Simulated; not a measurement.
# CH₃F₃NSi radical: one molecule under many settings, part 2 of 2

Gaussian basis; the settings change from run to run. Earlier steps stand in the parts before.

## (6) revPBE0/6-31++G**

Set apart from the defaults: atoms shaken by 0.08 Å, a point charge of 1.00 e beside it, D3(BJ) dispersion.

Contents of in.yaml:

```yaml
crystal:
  periodic: [false, false, false]
  atoms:
    - {symbol: C, position_ang: [0.137474, -1.085417, 0.705127]}
    - {symbol: N, position_ang: [0.559496, -0.432657, -0.301402]}
    - {symbol: Si, position_ang: [-0.011596, 1.123660, -0.746117]}
    - {symbol: F, position_ang: [-1.070128, 0.944120, -1.869888]}
    - {symbol: F, position_ang: [1.280549, 1.745545, -1.354609]}
    - {symbol: F, position_ang: [-0.758838, 2.069211, 0.316933]}
    - {symbol: H, position_ang: [0.844277, -1.910838, 1.044451]}
    - {symbol: H, position_ang: [-0.668014, -1.736404, 0.413744]}
    - {symbol: H, position_ang: [-0.169690, -0.566184, 1.597581]}
basis:
  gaussian: {orbitals: "6-31++G**", point_charges: [{charge: 1.00, position_ang: [5.250, -0.347, -0.331]}]}
magnetization: {spin_polarized: true, initial_magnetization: 1}
hamiltonian: {xc: {name: revPBE0}, dispersion: d3bj}
output: {forces: true}
```

The run is started by

```
$ dft run in.yaml --threads 2 --pin off --events-out ev --progress --plain --max-ram 32768MiB --backend cpu
```

The log of the run (excerpt; [...] marks lines left out):

```text
Functional definition: revPBE0
  name "revPBE0"
  cite "Zhang & Yang, Phys. Rev. Lett. 80, 890 (1998) doi:10.1103/PhysRevLett.80.890"
  cite "Adamo & Barone, J. Chem. Phys. 110, 6158 (1999) doi:10.1063/1.478522"
  cite "Perdew, Burke & Ernzerhof, Phys. Rev. Lett. 77, 3865 (1996) doi:10.1103/PhysRevLett.77.3865"
[...]
1151 factors; integrals over basis functions are off by at most 8.8e-4 eV
[...]
mean field -18600.72618386 eV, -683.5640792318 hartree, gradient 1.2e-5 eV, S^2 0.754560; 2 other end points of the search recorded, 0 dependent functions left out
[...]
reference -18600.72625066 eV, -683.5640816866 hartree; 29, 28 occupied and 107, 108 virtual orbitals, 1151 factors
Total energy: -18601.09187889 eV, -683.5775182764 hartree
Atom 0 at     0.137474    -1.085417     0.705127 Å, force    -0.238248    -4.821141     5.985074 eV/Å
Atom 1 at     0.559496    -0.432657    -0.301402 Å, force     2.119915     4.005491    -5.213731 eV/Å
Atom 2 at    -0.011596     1.123660    -0.746117 Å, force    -0.723433    -0.479537     0.844628 eV/Å
Atom 3 at    -1.070128     0.944120    -1.869888 Å, force    -1.075127    -0.231771    -1.326320 eV/Å
Atom 4 at     1.280549     1.745545    -1.354609 Å, force     1.457731     1.368785    -0.477069 eV/Å
Atom 5 at    -0.758838     2.069211     0.316933 Å, force     0.715755    -0.270995     0.075891 eV/Å
Atom 6 at     0.844277    -1.910838     1.044451 Å, force    -0.264387     0.552159    -0.183848 eV/Å
Atom 7 at    -0.668014    -1.736404     0.413744 Å, force    -1.340221    -0.637259    -0.326359 eV/Å
Atom 8 at    -0.169690    -0.566184     1.597581 Å, force    -0.570315     0.490699     0.681409 eV/Å
Dipole moment:    -0.288743    -0.317583     0.426503 e Å
```

It took 12 s on 2 threads, shared host.

Largest force 7.689 eV/Å, dipole 2.91 D, ⟨S²⟩ 0.755.

## (7) PBE/pcseg-2

This run has charge -1, multiplicity 1, D3(BJ) dispersion, high accuracy.

Contents of in.yaml:

```yaml
crystal:
  periodic: [false, false, false]
  atoms:
    - {symbol: C, position_ang: [0.177251, -1.166852, 0.814051]}
    - {symbol: N, position_ang: [0.542438, -0.465006, -0.359209]}
    - {symbol: Si, position_ang: [-0.050673, 1.064414, -0.820812]}
    - {symbol: F, position_ang: [-1.123476, 0.886231, -1.956913]}
    - {symbol: F, position_ang: [1.130696, 1.932134, -1.383259]}
    - {symbol: F, position_ang: [-0.722149, 1.890456, 0.344965]}
    - {symbol: H, position_ang: [0.945438, -1.894185, 1.092539]}
    - {symbol: H, position_ang: [-0.726653, -1.756285, 0.577989]}
    - {symbol: H, position_ang: [-0.084371, -0.537208, 1.673650]}
basis:
  gaussian: {orbitals: pcseg-2}
total_charge: -1
hamiltonian: {xc: {name: PBE}, dispersion: d3bj}
accuracy: high
```

Same command.

The log of the run:

```text
Functional definition: PBE
  name "PBE"
  cite "Perdew, Burke & Ernzerhof, Phys. Rev. Lett. 77, 3865 (1996) doi:10.1103/PhysRevLett.77.3865"
  parent pbe
  parameter kappa = 0.804
  parameter beta = 0.06672455060314922
  exchange = pbe_x(kappa = kappa, mu = beta*pi^2/3)
  correlation = pbe_c(beta = beta)
4091 factors; integrals over basis functions are off by at most 1.5e-8 eV
mean field evaluation 1: about -18588.3273 eV, gradient 7.4e1 eV
mean field evaluation 2: about -18453.3566 eV, gradient 1.8e2 eV
mean field evaluation 4: about -18599.7216 eV, gradient 2.4e1 eV
mean field evaluation 8: about -18600.5752 eV, gradient 7.2e-1 eV
mean field evaluation 16: about -18600.5714 eV, gradient 2.7e-4 eV
mean field -18600.57143681 eV, -683.5583923826 hartree, gradient 7.8e-8 eV, S^2 0.000000; 0 other end points of the search recorded, 0 dependent functions left out
reference -18600.57144133 eV, -683.5583925486 hartree; 29, 29 occupied and 197, 197 virtual orbitals, 4091 factors
Total energy: -18600.73545514 eV, -683.5644199452 hartree
```

It took 26 s on 2 threads, shared host; peak memory 1.3 GiB.

## (8) PBE-QIDH/aug-cc-pVDZ

This run has charge -1, multiplicity 1, relativity set to none.

in.yaml: that of step 7 with these lines changed.

```diff
@@ -13,5 +13,4 @@
 basis:
-  gaussian: {orbitals: pcseg-2}
+  gaussian: {orbitals: aug-cc-pVDZ}
 total_charge: -1
-hamiltonian: {xc: {name: PBE}, dispersion: d3bj}
-accuracy: high
+hamiltonian: {xc: {name: PBE-QIDH}, pseudopotentials: {relativity: none}}
```

Same command.

The log of the run (excerpt; [...] marks lines left out):

```text
Functional definition: PBE-QIDH
  name "PBE-QIDH"
  cite "Brémond, Sancho-García, Pérez-Jiménez & Adamo, J. Chem. Phys. 141, 031101 (2014) doi:10.1063/1.4890314"
  cite "Perdew, Burke & Ernzerhof, Phys. Rev. Lett. 77, 3865 (1996) doi:10.1103/PhysRevLett.77.3865"
[...]
1626 factors; integrals over basis functions are off by at most 5.7e-4 eV
[...]
mean field -18580.79745577 eV, -682.8317119826 hartree, gradient 4.5e-6 eV, S^2 0.000000; 0 other end points of the search recorded, 0 dependent functions left out
10 core orbitals not correlated: weight in the atoms' cores, before any rotation towards them, 1.000 or more for the frozen orbitals, at most 0.000 for the correlated occupied ones
reference -18580.79747901 eV, -682.8317128368 hartree; 19, 19 occupied and 140, 140 virtual orbitals, 1626 factors
second order -31.96484621 eV of doubles, -0.00000000 eV of singles
Total energy: -18591.45242775 eV, -683.2232749807 hartree
```

Run time: 11 s. Hardware: 2 threads, shared host.

## (9) revPBE0/def2-mTZVP

Set apart from the defaults: charge +1, multiplicity 1, unrestricted orbitals, finite nuclei, D4 dispersion, relativity set to scalar.

in.yaml: that of step 8 with these lines changed.

```diff
@@ -13,4 +13,6 @@
 basis:
-  gaussian: {orbitals: aug-cc-pVDZ}
-total_charge: -1
-hamiltonian: {xc: {name: PBE-QIDH}, pseudopotentials: {relativity: none}}
+  gaussian: {orbitals: def2-mTZVP, nuclear_model: gaussian}
+total_charge: 1
+magnetization: {spin_polarized: true, initial_magnetization: 0}
+hamiltonian: {xc: {name: revPBE0}, dispersion: d4, pseudopotentials: {relativity: scalar}}
+output: {forces: true}
```

Same command.

The log of the run (excerpt; [...] marks lines left out):

```text
Functional definition: revPBE0
  name "revPBE0"
  cite "Zhang & Yang, Phys. Rev. Lett. 80, 890 (1998) doi:10.1103/PhysRevLett.80.890"
  cite "Adamo & Barone, J. Chem. Phys. 110, 6158 (1999) doi:10.1063/1.478522"
  cite "Perdew, Burke & Ernzerhof, Phys. Rev. Lett. 77, 3865 (1996) doi:10.1103/PhysRevLett.77.3865"
[...]
1106 factors; their error is unknown
[...]
mean field -18617.60929109 eV, -684.1845219789 hartree, gradient 1.7e-5 eV, S^2 0.879423; 4 other end points of the search recorded, 0 dependent functions left out
[...]
reference -18617.60932410 eV, -684.1845231918 hartree; 28, 28 occupied and 98, 98 virtual orbitals, 1106 factors
Total energy: -18617.99981031 eV, -684.1988732953 hartree
Relativity: scalar
Atom 0 at     0.177251    -1.166852     0.814051 Å, force     1.136580     0.362986    -1.416759 eV/Å
Atom 1 at     0.542438    -0.465006    -0.359209 Å, force    -0.401472    -2.812698     3.063911 eV/Å
Atom 2 at    -0.050673     1.064414    -0.820812 Å, force    -1.382576     5.168760    -2.374304 eV/Å
Atom 3 at    -1.123476     0.886231    -1.956913 Å, force     0.370793    -0.744290     0.515200 eV/Å
Atom 4 at     1.130696     1.932134    -1.383259 Å, force     0.058961    -0.787047     0.381372 eV/Å
Atom 5 at    -0.722149     1.890456     0.344965 Å, force     0.421163    -1.106667     0.090404 eV/Å
Atom 6 at     0.945438    -1.894185     1.092539 Å, force     0.193277    -0.292822    -0.030327 eV/Å
Atom 7 at    -0.726653    -1.756285     0.577989 Å, force    -0.340343    -0.252261    -0.238999 eV/Å
Atom 8 at    -0.084371    -0.537208     1.673650 Å, force    -0.056383     0.464040     0.009502 eV/Å
Dipole moment:     0.196345    -1.495244     0.937994 e Å
```

Run time: 21 s. Hardware: 2 threads, shared host.

Largest force 5.854 eV/Å, ⟨S²⟩ 0.879. The spin excess of 0.88 shows a contaminated determinant.

## (10) revPBE0/STO-3G

Options: restricted open-shell orbitals, D4 dispersion.

in.yaml: that of step 9 with these lines changed.

```diff
@@ -13,6 +13,5 @@
 basis:
-  gaussian: {orbitals: def2-mTZVP, nuclear_model: gaussian}
-total_charge: 1
-magnetization: {spin_polarized: true, initial_magnetization: 0}
-hamiltonian: {xc: {name: revPBE0}, dispersion: d4, pseudopotentials: {relativity: scalar}}
+  gaussian: {orbitals: STO-3G}
+magnetization: {spin_polarized: false, initial_magnetization: 1}
+hamiltonian: {xc: {name: revPBE0}, dispersion: d4}
 output: {forces: true}
```

Launched as before.

The log of the run (excerpt; [...] marks lines left out):

```text
Functional definition: revPBE0
  name "revPBE0"
  cite "Zhang & Yang, Phys. Rev. Lett. 80, 890 (1998) doi:10.1103/PhysRevLett.80.890"
  cite "Adamo & Barone, J. Chem. Phys. 110, 6158 (1999) doi:10.1063/1.478522"
  cite "Perdew, Burke & Ernzerhof, Phys. Rev. Lett. 77, 3865 (1996) doi:10.1103/PhysRevLett.77.3865"
[...]
493 factors; integrals over basis functions are off by at most 3.6e-5 eV
[...]
mean field -18357.44491153 eV, -674.6236573755 hartree, gradient 4.3e-5 eV, S^2 0.750000; 2 other end points of the search recorded, 0 dependent functions left out
[...]
reference -18357.44492844 eV, -674.6236579971 hartree; 29, 28 occupied and 8, 9 virtual orbitals, 493 factors
Total energy: -18357.88396284 eV, -674.6397922137 hartree
Atom 0 at     0.177251    -1.166852     0.814051 Å, force    -1.184827    -0.702287     1.299233 eV/Å
Atom 1 at     0.542438    -0.465006    -0.359209 Å, force     2.015641    -1.008250    -2.029115 eV/Å
Atom 2 at    -0.050673     1.064414    -0.820812 Å, force    -0.401466     0.183473     0.647323 eV/Å
Atom 3 at    -1.123476     0.886231    -1.956913 Å, force    -1.453409    -0.313906    -1.628490 eV/Å
Atom 4 at     1.130696     1.932134    -1.383259 Å, force     1.720051     1.116206    -0.819741 eV/Å
Atom 5 at    -0.722149     1.890456     0.344965 Å, force    -0.855944     1.033191     1.524593 eV/Å
Atom 6 at     0.945438    -1.894185     1.092539 Å, force     0.407845    -0.242423     0.326139 eV/Å
Atom 7 at    -0.726653    -1.756285     0.577989 Å, force    -0.246275    -0.204951     0.059676 eV/Å
Atom 8 at    -0.084371    -0.537208     1.673650 Å, force    -0.001616     0.138947     0.620383 eV/Å
Dipole moment:    -0.132455    -0.070089     0.222288 e Å
```

Wall time 2.5 s (2 threads, shared host).

Largest force 3.033 eV/Å, dipole 1.29 D.

## (11) All runs side by side

```csv
level,charge,multiplicity,geometry,functions,energy (eV),time
wB97/6-31++G**,-1,1,relaxed,136,-18608.282,12 s
revPBE0/ANO-RCC-VTZP,1,1,scaled,226,-18610.959,27 s
wB97X-V/6-31G,0,2,"relaxed, point charge",64,-18597.153,79 s
PBE0-DH/def2-mTZVPP,0,2,relaxed,157,-18597.670,40 s
revPBE0/6-31++G**,0,2,"shaken, point charge",136,-18601.092,12 s
PBE/pcseg-2,-1,1,relaxed,226,-18600.735,26 s
PBE-QIDH/aug-cc-pVDZ,-1,1,relaxed,169,-18591.452,11 s
revPBE0/def2-mTZVP,1,1,relaxed,126,-18618.000,21 s
revPBE0/STO-3G,0,2,relaxed,37,-18357.884,2.5 s
```

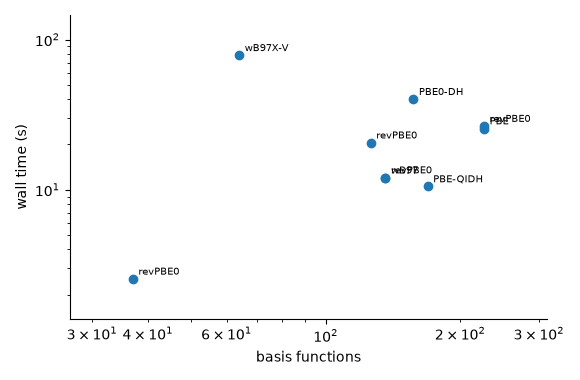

Wall time against the number of basis functions (shared host).

## (12) What came out

The summary covers parts 1 to 2.

```
                                         quantity                  value
                                             runs                      9
                                         quickest  revPBE0/STO-3G, 2.5 s
                                          slowest    wB97X-V/6-31G, 79 s
spread of total energies, same state and geometry               239.8 eV
                  dipole, same state and geometry         1.29 to 2.66 D
```

Run time spans a factor of 31, from revPBE0/STO-3G to wB97X-V/6-31G. The jobs differ in tasks and options as well as level. Total energies at one charge and spin differ by 240 eV between levels, so only differences within one level mean anything. At the PBE0-D4/def2-TZVP geometry and in the same state, runs without warnings or point charges leave forces up to 3.03 eV/Å (revPBE0/STO-3G).
